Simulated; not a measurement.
**Vibrations at H_i in BP (F-43m)**

Which modes are local to H_i in BP (F-43m), and how do they shift with mass?

Calculated with an electronic-structure code; plane-wave PAW DFT, PBE; finite-displacement force constants among the atoms nearest to a defect, the others at rest; PAW set soft_1.

## Step 1: Starting point

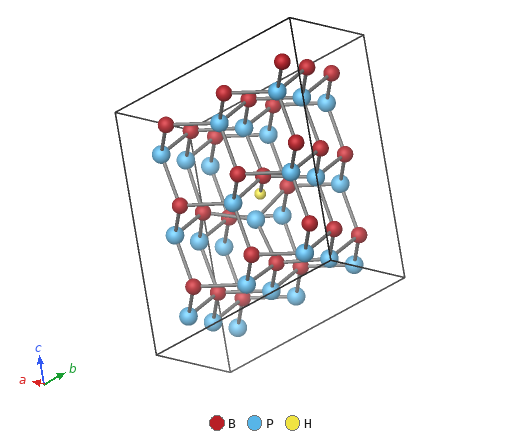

The starting structure, seen slightly off an axis (boron red, phosphorus blue, hydrogen yellow).

The cell holds 55 atoms: 27 B, 27 P and 1 H. Cell: a = 9.648 Å, b = 9.648 Å, c = 9.648 Å, α = 60.0°, β = 60.0°, γ = 60.0°. It derives from BP (space group F-43m). Nearest the centre at fractional (0.292, 0.625, 0.625): H55 at 0.07 Å, B35 at 1.27 Å, P10 at 1.64 Å, P28 at 2.51 Å, P16 at 2.52 Å, P12 at 2.52 Å, B33 at 2.55 Å, B29 at 2.55 Å. The cell carries charge −1.

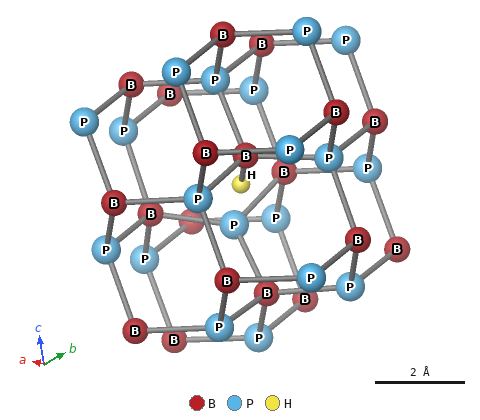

The atoms within 5 Å of the centre.

The cell's shortest repeat is 9.6 Å.

## Step 2: Vibrational modes, charge −1

Displacing only the atoms next to the defect is far cheaper than the whole cell and serves for modes that stay there; each atom costs up to six self-consistent solves.

The 6 atoms nearest to the defect's light atom are displaced in turn, the others stay at rest.

The input, phon.qm1/input.yaml:

```yaml
crystal:
  lattice:
    - [0.0, 6.82214757, 6.82214757]
    - [6.82214757, 0.0, 6.82214757]
    - [6.82214757, 6.82214757, 0.0]
  atoms:
    - { symbol: B, position: [-0.00016725183, 0.00046545842, 0.00083564772] }
    - { symbol: P, position: [0.25045897805, 0.24988012403, 0.25026220623] }
    - { symbol: B, position: [-0.0002671944, 0.00035566003, 0.33408188878] }
    - { symbol: P, position: [0.24940339258, 0.24887890957, 0.58375240534] }
    - { symbol: B, position: [0.00111153722, -0.00057564838, 0.6675590473] }
    - { symbol: P, position: [0.24951605757, 0.25136136826, 0.91711037271] }
    - { symbol: B, position: [-0.00026727802, 0.33370504724, 0.00073482976] }
    - { symbol: P, position: [0.24939761428, 0.58336779692, 0.24926830075] }
    - { symbol: B, position: [-0.00013170426, 0.33383622149, 0.33421327425] }
    - { symbol: P, position: [0.22161267135, 0.5555907068, 0.55597971479] }
    - { symbol: B, position: [-0.00015021, 0.33382661768, 0.66727069942] }
    - { symbol: P, position: [0.25209442555, 0.586064761, 0.9195221951] }
    - { symbol: B, position: [0.00111405573, 0.66718155079, -0.00019513061] }
    - { symbol: P, position: [0.24951660352, 0.9167252374, 0.25173992791] }
    - { symbol: B, position: [-0.00015400449, 0.66689750529, 0.33420279595] }
    - { symbol: P, position: [0.25209412634, 0.91912799705, 0.58644538161] }
    - { symbol: B, position: [-0.00812237476, 0.66666625668, 0.66705357341] }
    - { symbol: P, position: [0.25043259858, 0.91645470731, 0.9168329848] }
    - { symbol: B, position: [0.33268845324, 0.00104220783, 0.0014173276] }
    - { symbol: P, position: [0.58319647899, 0.25007368871, 0.2504482906] }
    - { symbol: B, position: [0.33321065578, -0.00058062054, 0.33545921869] }
    - { symbol: P, position: [0.58275725868, 0.25135805106, 0.58386465471] }
    - { symbol: B, position: [0.33330055929, -8.39886e-06, 0.66764338366] }
    - { symbol: P, position: [0.58286405671, 0.25086239565, 0.9172108057] }
    - { symbol: B, position: [0.33321294355, 0.33508202353, -0.00019811977] }
    - { symbol: P, position: [0.58275445708, 0.58348625562, 0.25173655029] }
    - { symbol: B, position: [0.33292834603, 0.33381765048, 0.33420065465] }
    - { symbol: P, position: [0.58514797627, 0.58606051191, 0.58644200179] }
    - { symbol: B, position: [0.33269388154, 0.32585744725, 0.66705133729] }
    - { symbol: P, position: [0.58248283084, 0.58439904818, 0.91683346735] }
    - { symbol: B, position: [0.33329779106, 0.66726587568, 0.00037686769] }
    - { symbol: P, position: [0.58286273944, 0.9168310079, 0.25124010091] }
    - { symbol: B, position: [0.33268962601, 0.66666045706, 0.32624576498] }
    - { symbol: P, position: [0.58248711507, 0.91645580483, 0.58477167179] }
    - { symbol: B, position: [0.34497779696, 0.67895655039, 0.67935676665] }
    - { symbol: P, position: [0.58314148713, 0.91710889351, 0.91748581097] }
    - { symbol: B, position: [0.66647621996, 0.00043995933, 0.00081841748] }
    - { symbol: P, position: [0.91655401262, 0.25052285057, 0.25090238563] }
    - { symbol: B, position: [0.66649613046, 0.00046254513, 0.33417064247] }
    - { symbol: P, position: [0.9159106401, 0.24988528664, 0.58480294287] }
    - { symbol: B, position: [0.66707319747, 0.00103957174, 0.66703204602] }
    - { symbol: P, position: [0.9161065943, 0.250076282, 0.91753835604] }
    - { symbol: B, position: [0.66649565128, 0.33379905927, 0.00083543793] }
    - { symbol: P, position: [0.91590871007, 0.58442669709, 0.2502651141] }
    - { symbol: B, position: [0.66638710581, 0.33370178639, 0.33407981479] }
    - { symbol: P, position: [0.91489709786, 0.58337666453, 0.58375423358] }
    - { symbol: B, position: [0.66544888065, 0.33507820981, 0.66755810386] }
    - { symbol: P, position: [0.91739045682, 0.5834884711, 0.91711121925] }
    - { symbol: B, position: [0.66707252566, 0.66665634178, 0.0014168117] }
    - { symbol: P, position: [0.91610665311, 0.91716528996, 0.250447756] }
    - { symbol: B, position: [0.665447091, 0.66717729984, 0.33545782679] }
    - { symbol: P, position: [0.91739274966, 0.91672719938, 0.58386665992] }
    - { symbol: B, position: [0.66600842359, 0.66726791744, 0.66764569871] }
    - { symbol: P, position: [0.91689797256, 0.91683354958, 0.91721083007] }
    - { symbol: H, position: [0.29399920387, 0.62804536037, 0.6285027681] }
  host:
    repeats: [3, 3, 3]
    atoms:
      - { symbol: B, position: [0.0, 0.0, 0.0] }
      - { symbol: P, position: [0.75, 0.75, 0.75] }
total_charge: -1
basis:
  ecutwfc: 420
  xc_grid: 2
hamiltonian:
  xc: pbe
  pseudopotentials: { kind: paw, paw: { folder: soft_1 } }
kpoints:
  mp_grid: { grid: [1, 1, 1] }
scf:
  occupations: { method: fermi_dirac, width: 0.01 }
  max_iter: 60
output: {}
checkpoint:
  read: "../qm1.relax_smeared.run"
  write: "../phon.qm1.run"
  compress: false
  write_wavefunctions: false
  write_every: 100000
phonons:
  supercell: [1, 1, 1]
  displaced_sites: [9, 11, 15, 27, 34, 54]
```

Command:

```
$ dft run input.yaml --threads 4 --pin off --max-ram 7536MiB --backend cpu --events-out ev --progress --plain --runs-dir out
```

Numbers of over 12 decimals in the logs are rounded to 6 here.

The program printed:

```text
[... repeated set-up lines and file paths are left out, and long positions are rounded to six places ...]
Engine: dft, aarch64-unknown-linux-gnu
Pseudopotentials: kind: paw
Pseudopotential: B, paw, valence charge 3, recommended cutoff 420 eV (normal), soft_1/B.paw
Pseudopotential: P, paw, valence charge 5, recommended cutoff 420 eV (normal), soft_1/P.paw
Pseudopotential: H, paw, valence charge 1, recommended cutoff 420 eV (normal), soft_1/H.paw
Functional definition: PBE
  parameter kappa = 0.804
  parameter beta = 0.066725
  exchange = pbe_x(kappa = kappa, mu = beta*pi^2/3)
  correlation = pbe_c(beta = beta)
Crystal: 55 atoms, lattice volume = 635.029 Å³
Basis set: ecut = 420 eV, 12339 PW (Γ), exchange–correlation on 144×144×144 points (8 copies of the dense FFT grid, shifted against one another)
Bands: 164, of which v1, the nominal top of the filled ones, is band 109 counted from 1 (108 counted from 0)
Symmetry: 1 space group operations
k-points: 1
Non-local potential: B, projectors of the file, l = 0: 2, l = 1: 2, l = 2: 1
Non-local potential: P, projectors of the file, l = 0: 2, l = 1: 2, l = 2: 1
Non-local potential: H, projectors of the file, l = 0: 2, l = 1: 1
PAW form: soft (Blöchl's): semilocal exchange-correlation on the pseudo side does not see the compensation charge
PAW one-centre angular grid: B, 110 points (default); XC on 64 Gauss nodes
PAW one-centre angular grid: P, 110 points (default); XC on 64 Gauss nodes
PAW one-centre angular grid: H, 110 points (default); XC on 64 Gauss nodes
Initial density: read from a saved state, or passed on in memory by an earlier SCF of this step, an earlier step, the calling program or the single point that the run made first
Initial wavefunctions: those read from a saved state, or passed on in memory by an earlier step or the calling program
Functional: x = pbe(κ = 0.804, μ = 0.219515), c = pbe(β = 0.066725)
iter 1 solved again at ethr=5.95e-12 eV; its pass at ethr=3.10e-3 eV (dr2=1.30e-8 eV) is discarded
SCF iter   1: F=—  HF=-24623.632765 eV  |F-HF|=—  |Δ(HF+E_count)|=         —  Δρ=1.42e-6  dr2=1.30e-8  ethr=5.95e-12  ⟨swp⟩=2.0  Hψ=460  notcnv=0
preconditioner: auto → Resta (q_TF=auto, 2.283 Å⁻¹)  ε∞=5.5  [insulator: Δε(μ)=0.997 eV  Ē_g=10.254 eV  σ=0.010 eV  W_gap=1.00  n_scr=136 (ndim 8)  ℏωp=21.8 eV  f_vac=0.000  D(μ)=0.00/eV (n_scr^D=0)  ε∞_Penn≈5.5]
SCF iter   2: F=—  HF=-24623.632765 eV  |F-HF|=—  |Δ(HF+E_count)|=   2.48e-9  Δρ=8.64e-7  dr2=4.71e-9  ethr=5.95e-12  ⟨swp⟩=2.0  Hψ=165  notcnv=0
SCF iter   3: F=—  HF=-24623.632765 eV  |F-HF|=—  |Δ(HF+E_count)|=   2.60e-9  Δρ=1.94e-7  dr2=3.25e-10  ethr=2.16e-12  ⟨swp⟩=2.0  Hψ=259  notcnv=0
SCF iter   4: F=-24623.632765 eV  HF=-24623.632765 eV  |F-HF|=0.00e0  |Δ(HF+E_count)|=  2.04e-10  Δρ=4.05e-8  dr2=1.04e-11  ethr=1.00e-12  ⟨swp⟩=5.0  Hψ=519  notcnv=0
SCF 1 converged in 4 iterations: F = -24623.632765 eV  dr2 = 1.04e-11
[...]
SCF 2 converged in 7 iterations: F = -24623.632702 eV  dr2 = 3.96e-12
[...]
SCF 3 converged in 4 iterations: F = -24623.632701 eV  dr2 = 3.73e-12
[...]
SCF 4 converged in 7 iterations: F = -24623.632703 eV  dr2 = 3.55e-12
[...]
SCF 5 converged in 4 iterations: F = -24623.632701 eV  dr2 = 5.26e-12
[...]
SCF 6 converged in 7 iterations: F = -24623.632703 eV  dr2 = 3.94e-12
[...]
SCF 7 converged in 4 iterations: F = -24623.632701 eV  dr2 = 4.67e-12
[...]
SCF 8 converged in 7 iterations: F = -24623.632692 eV  dr2 = 3.13e-12
[...]
SCF 9 converged in 4 iterations: F = -24623.632692 eV  dr2 = 1.35e-12
[...]
SCF 10 converged in 7 iterations: F = -24623.632693 eV  dr2 = 3.18e-12
[...]
SCF 11 converged in 4 iterations: F = -24623.632691 eV  dr2 = 1.41e-12
[...]
SCF 12 converged in 7 iterations: F = -24623.632689 eV  dr2 = 3.59e-12
[...]
SCF 13 converged in 4 iterations: F = -24623.632695 eV  dr2 = 1.48e-12
[...]
SCF 14 converged in 7 iterations: F = -24623.632693 eV  dr2 = 3.13e-12
[...]
SCF 33 converged in 4 iterations: F = -24623.632694 eV  dr2 = 1.53e-12
[...]
SCF 34 converged in 7 iterations: F = -24623.632694 eV  dr2 = 3.11e-12
[...]
SCF 35 converged in 4 iterations: F = -24623.632691 eV  dr2 = 1.34e-12
[...]
SCF 36 converged in 7 iterations: F = -24623.632693 eV  dr2 = 3.12e-12
[...]
SCF 37 converged in 4 iterations: F = -24623.632691 eV  dr2 = 1.38e-12
SCF converged after 4 iterations
Free energy (F): -24623.632765 eV
Harris-Foulkes:  -24623.632765 eV  (|F-HF|=0.00e0)
Internal energy: -24623.632765 eV  (E = F + TS)
E sigma→0 (E₀):  -24623.632765 eV
Fermi energy:    10.024774 eV
--- Per-component energies (eV) ---
  E_band       = 624.049651
  E_kinetic    = 3351.367058
  E_local      = -1754.830663  (includes V_loc(G=0)·N_el)
  E_nonlocal   = 1067.662286
  E_hartree    = 501.318326
  E_xc         = -2911.967491
  E_vxc        = -2764.863487  (∫ρ·V_xc dr)
  E_paw        = -17182.171019  (= ΣΔE_a)
  E_vpaw       = -277.921239  (= ΣTr[D̂ρ^β])
  E_aug_tail   = -0.000940  (compensation charges beyond the density's cutoff)
  E_ewald      = -7695.010322
  E_smearing   = -0.000000  (= −TS)
  E_closure    = -0.000000  (closes the sum)
  E_deformation_potential = -16.169899  (in the stress; not in F)
  Σ components = -24623.632765   (vs F -24623.632765, Δ=0.00e0)
--- Forces (eV/Å), atoms counted from 1 ---
  atom   1  B      0.00062602     0.00008613    -0.00028784
  atom   2  P     -0.00030783     0.00014563     0.00008509
  [... 7 atoms left out ...]
  atom  10  P      0.00025308     0.00056011     0.00052824
  [... 1 atom left out ...]
  atom  12  P      0.00011028     0.00030824    -0.00113062
  [... 3 atoms left out ...]
  atom  16  P      0.00043982    -0.00099503     0.00051168
  atom  17  B      0.00049718    -0.00057528     0.00004042
  [... 8 atoms left out ...]
  atom  26  P      0.00005461     0.00042311    -0.00014083
  [... 1 atom left out ...]
  atom  28  P     -0.00086690     0.00053734     0.00041500
  atom  29  B     -0.00063772     0.00062202    -0.00011239
  [... 3 atoms left out ...]
  atom  33  B      0.00018567     0.00008063     0.00172246
  [... 1 atom left out ...]
  atom  35  B     -0.00141875    -0.00188194    -0.00096752
  [... 19 atoms left out ...]
  atom  55  H     -0.00121250    -0.00068249    -0.00012296
  max |Σ_I F_I| component: 9.62e-7 eV/Å
--- Band table (eV) ---
  k-point 0: bands = ["-6.2387", "-4.6001", "-4.3655", "-4.3265", [... 156 left out ...] "16.6545", "17.2118", "17.2374", "17.2374"]
--- Phonons: 36 displaced members + reference (amplitude 0.0025 Å, Σ member SCF iterations 198) ---
  symmetry images taken by strict's conditions (phonons.symmetry_images: auto; settled by no image being taken that strict refuses)
  force constants formed among 6 of 55 sites (P 9, P 11, P 15, P 27, B 34, H 54); the other 49 at rest. The modes move the named sites alone.
  the frequencies, the zero-point energy and the sums are of the block with the acoustic sum rule laid on its rows. Row sums over every site: 2.4e-4 eV/Å² at the most
  transpose residual: 9.3e-5 eV/Å²
  largest component of a force at the reference: 1.9e-3 eV/Å on a named site, 1.7e-3 eV/Å on a site at rest
  frequencies among the named sites at Γ of the cell (cm⁻¹): 196.60 303.75 303.76 410.50 421.07 421.10 431.20 448.48 448.49 468.82 483.64 483.64 676.87 703.43 703.53 887.58 887.64 2388.14
  unstable modes among the named sites: 0
  frequencies as built, with no sum rule (cm⁻¹): 196.60 303.75 303.76 410.50 421.07 421.10 431.20 448.48 448.49 468.82 483.64 483.65 676.87 703.41 703.51 887.58 887.64 2388.16
  zero-point energy: 0.686143 eV/cell   skipped modes (ω ≤ 0): 0
  not written: the harmonic force-constant file, the file of eigenvectors (these modes' are written with the force constants), the density of states and the dispersion, which are of every site
```

The job ended after 69 s (4 threads of Arm Neoverse V2, shared host; peak memory 0.74 GiB).

In the SCF lines HF is the Harris–Foulkes energy and dr2 the Hartree energy of the density residual, in eV; the loop may stop once dr2 is under the threshold and the program's other checks hold. Hψ counts applications of the Hamiltonian.

Frequencies (cm⁻¹): 197, 304, 304, 410, 421, 421, 431, 448, 448, 469, 484, 484, 677, 703, 704, 888, 888, 2388.

The highest modes, neighbours within 0.3 cm⁻¹ together, with the atoms that hold the largest share of the mass-weighted motion:

```tsv
mode (cm⁻¹)	modes	mostly on	share
2388	1	H55	0.95
888	2	B35	0.67
703	2	H55	0.67
677	1	B35	0.76
484	2	P10	1.00
469	1	3 P atoms	0.98
448	2	3 P atoms	0.99
431	1	4 P atoms	0.90
```

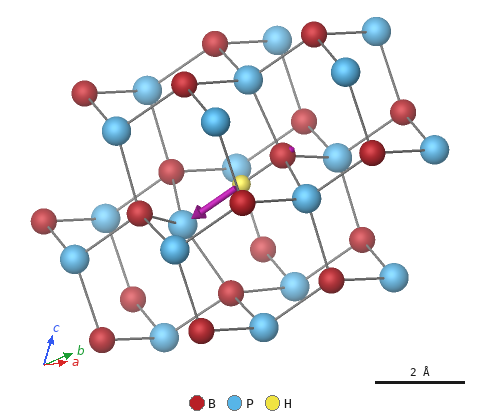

Displacements in the mode at 2388 cm⁻¹; arrows are exaggerated.

The same force constants with one atom's mass changed (harmonic; one of equivalent atoms and modes; a selection: the three modes with most weight on each atom were tried, and rows pass where the shift fits the atom's share). 0.113 u is the muon, whose zero-point motion makes the harmonic value poor.

```tsv
atom	mass (u)	new mass (u)	mode (cm⁻¹)	with the new mass (cm⁻¹)	old over new
B35	10.810	10.013	888	911	0.974
B35	10.810	10.013	677	697	0.971
H55	1.008	0.113	2388	6967	0.343
H55	1.008	2.014	2388	1735	1.377
H55	1.008	2.014	704	554	1.271
H55	1.008	3.016	2388	1459	1.637
```

## Step 3: Outcome

```
atoms displaced      : 6
highest modes        : 2388, 888 (2 modes), 703 (2 modes), 677 cm⁻¹
highest mode lies on : H55, share 0.95
```

**Reading.** The highest mode among the displaced atoms lies at 2388 cm⁻¹, with a share of 0.95 on H55. More than 3 % above the host's highest zone-centre mode (804 cm⁻¹, from a linear-response run of the host's unit cell, which may be at another functional or a lower cutoff, so it is good to some per cent) lie 2388 cm⁻¹ (H55), 888 cm⁻¹ (2 modes, B35). A mode above the host's spectrum can't spread into the crystal, and holding atoms can only lower the highest mode, so that one is local unless the host has higher modes off the zone centre. In the relaxed cell the nearest neighbours of H55 are B35 at 1.20 Å, P10 at 1.71 Å and P12 at 2.47 Å. Whether the electrons beyond those of H⁺ bind to the hydrogen or fill the cell's lowest conduction state wasn't tested here; in the second case these are the modes of H⁺ beside free electrons. Deuterium moves the 2388 cm⁻¹ mode to 1735 cm⁻¹, a ratio of 1.377 against √2 = 1.414 for a hydrogen on a fixed wall. These values are harmonic: anharmonicity lowers a free stretch of hydrogen by some per cent, and for hydrogen in a short hydrogen bond or a bridge it is much larger. Limits: harmonic modes at zero temperature, the far atoms held, one cell of 55 atoms sampled at the zone centre, and PBE's own bond lengths, which move frequencies by a few per cent.

[Logs are printed without paths, hosts, clocks, repeated set-up lines and the standing remarks that a program may print on its own settings, such as how far it seeks lower states.]

[Hosts, paths, dates, database ids (printed as entryN), source tags and the programs' standing remarks are cut or masked in the printed files.]

[For some hosts the program warned that the k-mesh of the response run may be too coarse for force constants and the static dielectric constant; such warnings are not shown here.]
